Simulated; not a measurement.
# Ag: convergence and level of theory in optics

Aim: to see which settings the spectrum of Ag depends on, and what each costs.

Method: DFT, PBE, plane-wave PAW, default files, scalar-relativistic, independent-particle optical response without local fields.

### Step 1. The structure

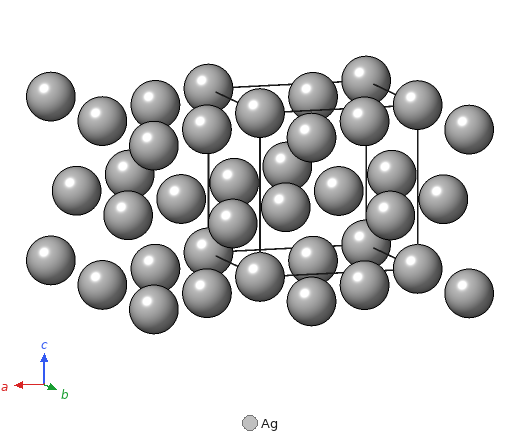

The cell as given, from a free direction (silver light grey). 2×2×1 cells are drawn. This picture shows the conventional cell, with its axes. Some periodic images of atoms are drawn too.

### Step 2. Spectrum

The spectrum is a sum over vertical transitions between filled and empty bands at the fixed density, so many empty bands are needed.

Contents of input.yaml:

```yaml
crystal:
  lattice:
    - [0.0, 2.04275, 2.04275]
    - [2.04275, 0.0, 2.04275]
    - [2.04275, 2.04275, 0.0]
  atoms:
    - { symbol: Ag, position: [0.0, 0.0, 0.0] }
kpoints:
  mp_grid: { grid: [12, 12, 12] }
scf:
  occupations: { method: fermi_dirac, width: 0.05 }
hamiltonian:
  xc: pbe
  pseudopotentials: { kind: paw }
output:
  optics:
    e_range: [0, 20]
    de: 0.05
    sigma: 0.1
    drude_damping: 0.03
    nscf_kmesh: { grid: [14, 14, 14] }
    bands: { spectra_wanted_up_to: 20 }
```

Launch:

```
$ dft run input.yaml --threads 4 --pin off --max-ram 8192MiB --backend cpu --events-out ev --progress --plain --runs-dir out
```

Numbers of over 12 decimals in the logs are rounded to 6 here.

What it wrote:

```text
[...]
Crystal: 1 atoms, lattice volume = 17.048 Å³
Basis set: ecut = 420 eV, 331 PW (Γ)
Bands: 14, of which v1, the nominal top of the filled ones, is band 10 counted from 1 (9 counted from 0)
[...]
Space group: Fm-3m (ITA 225), of the structure as read, at distance tolerance 2.6e-5 Å
k-points: 72 of 1728
[...]
preconditioner: auto → none  [insulator: Δε(μ)=0.168 eV  Ē_g=16.239 eV  σ=0.050 eV  W_gap=0.60  n_scr=8 (ndim 8)  ℏωp=29.8 eV  f_vac=0.000  D(μ)=0.34/eV (n_scr^D=0)  ε∞_Penn≈4.4]
[...]
SCF 1 converged in 7 iterations: F = -7590.538555 eV  dr2 = 1.36e-12
[...]
SCF converged after 7 iterations
Free energy (F): -7590.538555 eV
[...]
Fermi energy:    17.315727 eV
[...]
(head of the table of spectra)
# intraband_term = drude
# n_periodic_directions = 3
# eps1_interband_at_0(xx yy zz xy xz yz) = 4.998642 4.998642 4.998642 0.000000 -0.000000 -0.000000
# eps1_interband_at_0_completed(xx yy zz) = 5.151740 5.151740 5.151740
# k_sum = mesh_cells
# eps2_relative_error = 0.0018
# drude_weight_relative_error = 0.0071
# eps1_interband_at_0_relative_error = 0.0037
# f_sum_interband_n_eff(xx yy zz) = 9.339043 9.339043 9.339043
# f_sum_interband_n_eff_momentum_only(xx yy zz) = 4.973632 4.973632 4.973632
# fermi_ev = 17.411226
# fermi_mp_grid = 14 14 14
# fermi_mp_shift = 0 0 0
# occupation_method = fermi_dirac
# smearing_width_ev = 5e-2
# drude_damping_ev = 3e-2
# drude_plasma_energy_squared_ev2(xx yy zz xy xz yz) = 83.470918 83.470918 83.470918 0.000000 0.000000 0.000000
# drude_plasma_energy_ev(xx yy zz) = 9.136242 9.136242 9.136242
# f_sum_intraband_n_eff(xx yy zz) = 1.032039 1.032039 1.032039
# f_sum_n_eff(xx yy zz) = 10.371082 10.371082 10.371082 of n_electrons = 19.000000
```

Run time: 7.4 s. Hardware: 4 threads of Intel Xeon Platinum 8488C (Sapphire Rapids), shared host; peak memory 0.84 GiB; 26 s of CPU time.

This step gave:

```
centre of weight of the strongest loss peak in the window : 2.965 eV
Drude plasma energy, first axis                           : 9.136 eV
bands summed                                              : 21
spectra valid up to                                       : 32.85 eV
program's estimate of the k-sum error in Im epsilon       : 0.18 %
electrons in the f-sum                                    : 10.37
```

Im ε, any direction against photon energy; read off at these points:

| photon energy (eV) | Im ε, any direction |
| --- | --- |
| 1.0 | 2.50 |
| 2.0 | 0.313 |
| 3.0 | 1.91 |
| 4.0 | 6.35 |
| 5.0 | 4.21 |
| 6.0 | 2.79 |
| 7.0 | 1.95 |
| 8.0 | 1.80 |
| 9.0 | 1.88 |
| 10.0 | 1.92 |
| 11.0 | 1.77 |
| 12.0 | 1.79 |
| 13.0 | 2.20 |
| 13.6 | 2.33 |
| 14.0 | 2.19 |
| 15.0 | 1.85 |
| 16.0 | 1.61 |
| 17.0 | 1.49 |
| 18.0 | 1.34 |
| 19.0 | 1.27 |
| 20.0 | 2.21 |

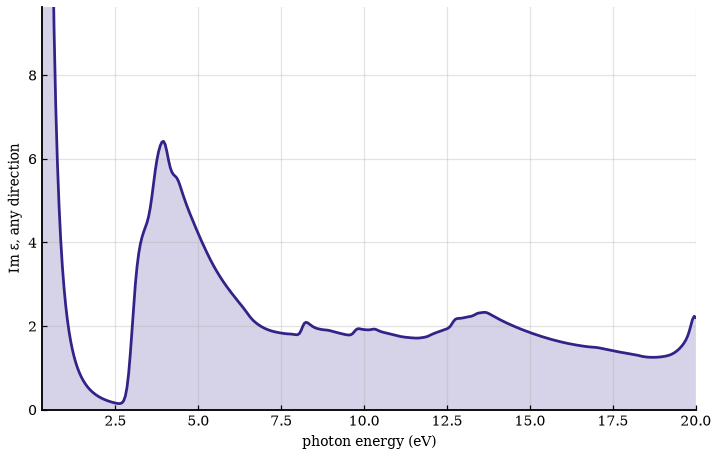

Im ε, any direction against photon energy.

### Step 3. Functional LDA

The cell stays as it is, so only the potential changes with the functional.

This step: DFT, LDA, plane-wave PAW, default files, scalar-relativistic, independent-particle optical response without local fields.

input.yaml: that of step 2 with these lines changed.

```diff
@@ -12,3 +12,3 @@
 hamiltonian:
-  xc: pbe
+  xc: lda
   pseudopotentials: { kind: paw }
```

What it wrote:

```text
[...]
Crystal: 1 atoms, lattice volume = 17.048 Å³
Basis set: ecut = 420 eV, 331 PW (Γ)
Bands: 14, of which v1, the nominal top of the filled ones, is band 10 counted from 1 (9 counted from 0)
[...]
k-points: 72 of 1728
[...]
SCF 1 converged in 7 iterations: F = -7458.123130 eV  dr2 = 3.47e-13
[...]
SCF converged after 7 iterations
Free energy (F): -7458.123130 eV
[...]
Fermi energy:    16.871329 eV
[...]
(head of the table of spectra)
# intraband_term = drude
# n_periodic_directions = 3
[...]
# eps1_interband_at_0_completed(xx yy zz) = 5.320000 5.320000 5.320000
# k_sum = mesh_cells
# eps2_relative_error = 0.0017
# drude_weight_relative_error = 0.0078
# eps1_interband_at_0_relative_error = 0.0037
# f_sum_interband_n_eff(xx yy zz) = 9.400031 9.400031 9.400031
# f_sum_interband_n_eff_momentum_only(xx yy zz) = 5.028750 5.028750 5.028750
# fermi_ev = 16.965453
# fermi_mp_grid = 14 14 14
# fermi_mp_shift = 0 0 0
# occupation_method = fermi_dirac
# smearing_width_ev = 5e-2
# drude_damping_ev = 3e-2
[...]
# drude_plasma_energy_ev(xx yy zz) = 9.114037 9.114037 9.114037
# f_sum_intraband_n_eff(xx yy zz) = 1.027029 1.027029 1.027029
# f_sum_n_eff(xx yy zz) = 10.427059 10.427059 10.427059 of n_electrons = 19.000000
```

Elapsed: 7.5 s, on 4 threads; peak memory 0.86 GiB; 27 s of CPU time.

Read-outs, printed or worked out from the files:

| Quantity | Value |
| --- | --- |
| Drude plasma energy, first axis | 9.114 eV |
| spectra valid up to | 32.61 eV |
| program's estimate of the k-sum error in Im epsilon | 0.17 % |
| electrons in the f-sum | 10.43 |

The Im ε has structure finer than the step of the table below, so its rows give means over 2 eV, whole bins alone (the curve runs from 0.3 to 20 eV). Peaks (eV: height): base run 4.0: 6.42; functional LDA 3.9: 6.59.

The runs together. The Im ε by photon energy; means over each step:

| photon energy (eV) | base run | functional LDA |
| --- | --- | --- |
| 2 | 0.651 | 0.765 |
| 4 | 4.97 | 5.20 |
| 6 | 2.87 | 2.86 |
| 8 | 1.90 | 2.00 |
| 10 | 1.86 | 1.92 |
| 12 | 1.86 | 1.93 |
| 14 | 2.14 | 2.14 |
| 16 | 1.63 | 1.62 |
| 18 | 1.35 | 1.33 |

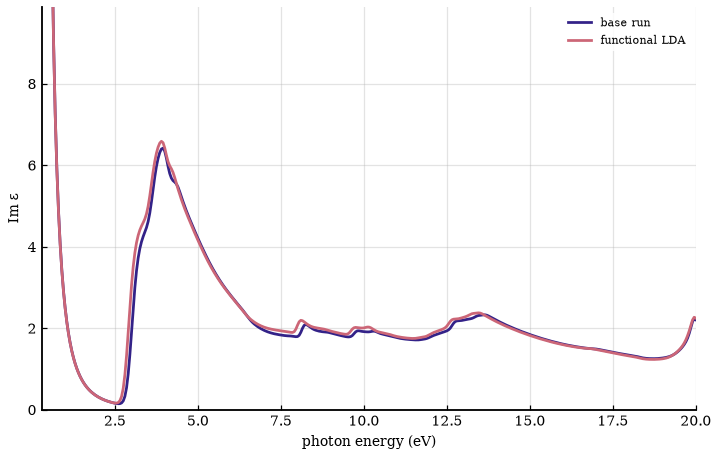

Im ε against photon energy.

The Drude plasma energy along the first axis goes from 9.14 to 9.11 eV, at about the same cost.

### Step 4. Functional r2SCAN

Against step 2, at the same geometry, the functional and the cutoff change.

One rung up from the GGA: a meta-GGA.

This step: DFT, r2SCAN, plane-wave PAW, default files, scalar-relativistic, independent-particle optical response without local fields.

input.yaml: that of step 3 with these lines changed.

```diff
@@ -12,3 +12,3 @@
 hamiltonian:
-  xc: lda
+  xc: r2scan
   pseudopotentials: { kind: paw }
```

Total energies of two functionals don't compare. The cutoff isn't typed and follows the default for these files.

What it wrote:

```text
[...]
Crystal: 1 atoms, lattice volume = 17.048 Å³
Basis set: ecut = 500 eV, 411 PW (Γ), exchange–correlation on 96×96×96 points (64 copies of the dense FFT grid, shifted against one another)
Bands: 14, of which v1, the nominal top of the filled ones, is band 10 counted from 1 (9 counted from 0)
[...]
k-points: 72 of 1728
[...]
SCF 1 converged in 7 iterations: F = -7603.940381 eV  dr2 = 5.04e-12
[...]
SCF converged after 7 iterations
Free energy (F): -7603.940381 eV
[...]
Fermi energy:    17.315749 eV
[...]
(head of the table of spectra)
# intraband_term = drude
# n_periodic_directions = 3
[...]
# eps1_interband_at_0_completed(xx yy zz) = 4.670649 4.670649 4.670649
# k_sum = mesh_cells
# eps2_relative_error = 0.0018
# drude_weight_relative_error = 0.0047
# eps1_interband_at_0_relative_error = 0.0037
# f_sum_interband_n_eff(xx yy zz) = 9.635391 9.635391 9.635391
# f_sum_interband_n_eff_momentum_only(xx yy zz) = 4.752255 4.752255 4.752255
# fermi_ev = 17.410125
# fermi_mp_grid = 14 14 14
# fermi_mp_shift = 0 0 0
# occupation_method = fermi_dirac
# smearing_width_ev = 5e-2
# drude_damping_ev = 3e-2
[...]
# drude_plasma_energy_ev(xx yy zz) = 9.386499 9.386499 9.386499
# f_sum_intraband_n_eff(xx yy zz) = 1.089352 1.089352 1.089352
# f_sum_n_eff(xx yy zz) = 10.724744 10.724744 10.724744 of n_electrons = 19.000000
```

The job ended after 14 s (4 threads; peak memory 0.9 GiB; 49 s of CPU time).

Read-outs, printed or worked out from the files:

* main peak of the optical conductivity above 1 eV, first axis: 14.50 eV
* centre of weight of the strongest loss peak in the window: 3.260 eV
* Drude plasma energy, first axis: 9.386 eV
* spectra valid up to: 34.27 eV
* program's estimate of the k-sum error in Im epsilon: 0.18 %
* electrons in the f-sum: 10.72

The Im ε has structure finer than the step of the table below, so its rows give means over 2 eV, whole bins alone (the curve runs from 0.3 to 20 eV). Peaks (eV: height): base run 4.0: 6.42; functional r2SCAN 4.0: 5.90.

The runs together. The Im ε by photon energy; means over each step:

| photon energy (eV) | base run | functional r2SCAN |
| --- | --- | --- |
| 2 | 0.651 | 0.588 |
| 4 | 4.97 | 3.87 |
| 6 | 2.87 | 3.04 |
| 8 | 1.90 | 1.72 |
| 10 | 1.86 | 1.70 |
| 12 | 1.86 | 1.62 |
| 14 | 2.14 | 2.01 |
| 16 | 1.63 | 1.70 |
| 18 | 1.35 | 1.38 |

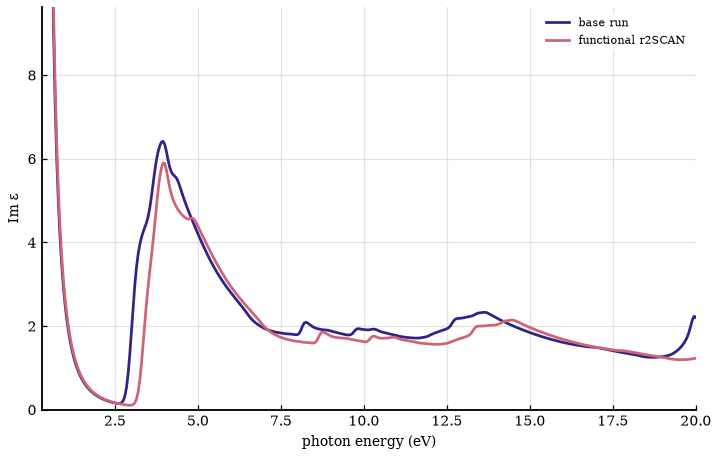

Im ε against photon energy.

The Drude plasma energy along the first axis goes from 9.14 to 9.39 eV and the centre of weight of the strongest loss peak goes from 2.97 to 3.26 eV, at 1.9 times the base run's time.

### Step 5. Spin-orbit coupling

Spin-orbit coupling splits p, d and f bands, most on heavy atoms, and doubles the states to solve for.

This step: DFT, PBE, plane-wave PAW, default files, with spin-orbit coupling, independent-particle optical response without local fields.

input.yaml: that of step 4 with these lines changed.

```diff
@@ -12,4 +12,7 @@
 hamiltonian:
-  xc: r2scan
-  pseudopotentials: { kind: paw }
+  xc: pbe
+  pseudopotentials: { kind: paw_fr }
+magnetization:
+  noncollinear: true
+  spin_orbit: true
 output:
```

What it wrote:

```text
[...]
Crystal: 1 atoms, lattice volume = 17.048 Å³
Basis set: ecut = 420 eV, 331 PW (Γ)
Bands: 28, of which v1, the nominal top of the filled ones, is band 19 counted from 1 (18 counted from 0)
[...]
k-points: 72 of 1728
[...]
SCF 1 converged in 8 iterations: F = -7592.890735 eV  dr2 = 1.26e-12
[...]
SCF converged after 8 iterations
Magnetization: |M| = 0.0000 μB,  M = (+0.0000, +0.0000, +0.0000) μB
[...]
Free energy (F): -7592.890735 eV
[...]
Fermi energy:    17.318312 eV
[...]
(head of the table of spectra)
# intraband_term = drude
# n_periodic_directions = 3
[...]
# eps1_interband_at_0_completed(xx yy zz) = 5.198798 5.198798 5.198798
# k_sum = mesh_cells
# eps2_relative_error = 0.0016
# drude_weight_relative_error = 0.0077
# eps1_interband_at_0_relative_error = 0.0037
# f_sum_interband_n_eff(xx yy zz) = 9.037057 9.037057 9.037057
# f_sum_interband_n_eff_momentum_only(xx yy zz) = 4.847031 4.847031 4.847031
# fermi_ev = 17.415079
# fermi_mp_grid = 14 14 14
# fermi_mp_shift = 0 0 0
# occupation_method = fermi_dirac
# smearing_width_ev = 5e-2
# drude_damping_ev = 3e-2
[...]
# drude_plasma_energy_ev(xx yy zz) = 9.114302 9.114302 9.114302
# f_sum_intraband_n_eff(xx yy zz) = 1.027089 1.027089 1.027089
# f_sum_n_eff(xx yy zz) = 10.064145 10.064145 10.064145 of n_electrons = 19.000000
```

Elapsed: 38 s, on 4 threads; peak memory 1.3 GiB; 2.3 min of CPU time.

Numbers from this step:

- Drude plasma energy, first axis: 9.114 eV
- bands summed: 41
- spectra valid up to: 33.20 eV
- program's estimate of the k-sum error in Im epsilon: 0.16 %
- electrons in the f-sum: 10.06

The runs together. Table of Im ε by photon energy; read off at these points:

| photon energy (eV) | base run | spin-orbit coupling |
| --- | --- | --- |
| 1.0 | 2.50 | 2.49 |
| 2.0 | 0.313 | 0.311 |
| 3.0 | 1.91 | 2.29 |
| 4.0 | 6.35 | 6.50 |
| 5.0 | 4.21 | 4.23 |
| 6.0 | 2.79 | 2.79 |
| 7.0 | 1.95 | 1.96 |
| 8.0 | 1.80 | 1.92 |
| 9.0 | 1.88 | 1.88 |
| 10.0 | 1.92 | 1.93 |
| 11.0 | 1.77 | 1.79 |
| 12.0 | 1.79 | 1.82 |
| 13.0 | 2.20 | 2.22 |
| 13.6 | 2.33 | 2.23 |
| 14.0 | 2.19 | 2.20 |
| 15.0 | 1.85 | 1.84 |
| 16.0 | 1.61 | 1.60 |
| 17.0 | 1.49 | 1.47 |
| 18.0 | 1.34 | 1.34 |
| 19.0 | 1.27 | 1.28 |
| 20.0 | 2.21 | 1.92 |

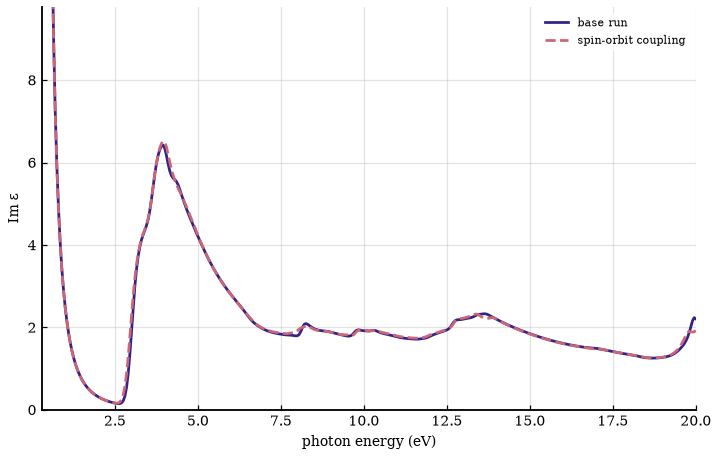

Im ε against photon energy.

The Drude plasma energy along the first axis goes from 9.14 to 9.11 eV, at 5.1 times the base run's time.

### Step 6. The ladder

Times are for 4 threads of Intel Xeon Platinum 8488C (Sapphire Rapids), shared host. The runs compared:

| no. | run | Drude plasma energy, first axis (eV) | time | memory (GiB) |
| --- | --- | --- | --- | --- |
| 1 | spectrum | 9.136 | 7.4 s | 0.84 |
| 2 | functional LDA | 9.114 | 7.5 s | 0.86 |
| 3 | functional r2SCAN | 9.386 | 14 s | 0.90 |
| 4 | spin-orbit coupling | 9.114 | 38 s | 1.3 |

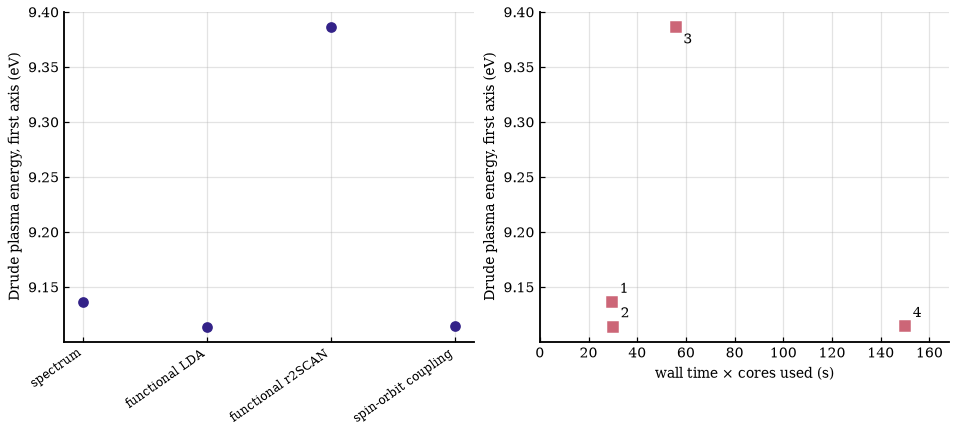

The series as plots; the last panel sets the first result against cost, with the runs numbered as in the table.

### Step 7. What came out

```
Drude plasma energy, first axis                                       : 9.14 eV
centre of weight of the strongest loss peak in the window, first axis : 2.97 eV
```

What this shows: The Drude plasma energy along the first axis moves most in “functional r2SCAN” (+3 %). It changes by under 1 % in “functional LDA” and “spin-orbit coupling”. Along x the bare Drude plasma energy is 9.1 eV; Re ε first rises through zero at 3.00 eV, far lower, because interband transitions screen the carriers. Across the runs of step 6 the Drude plasma energy, first axis runs from 9.11 eV (functional LDA) to 9.39 eV (functional r2SCAN), while the wall time spans a factor of 5.1. In the base run ε includes the program's bounded estimate of what the bands above those summed add. The carriers' damping of 0.03 eV is typed, not computed; at 0.8 eV the carriers give 100 % of Im ε along the first axis; the rest comes from the sum over bands, which at low energy also holds close bands and the noise of the mesh. The Fermi-Dirac width of 0.05 eV acts as an electron temperature of 580 K in the carriers' term.

[Logs are printed without paths, hosts, clocks, repeated set-up lines and the standing remarks that a program may print on its own settings, such as how far it seeks lower states.]

[Hosts, paths, dates, database ids (printed as entryN), source tags and the programs' standing remarks are cut or masked in the printed files.]
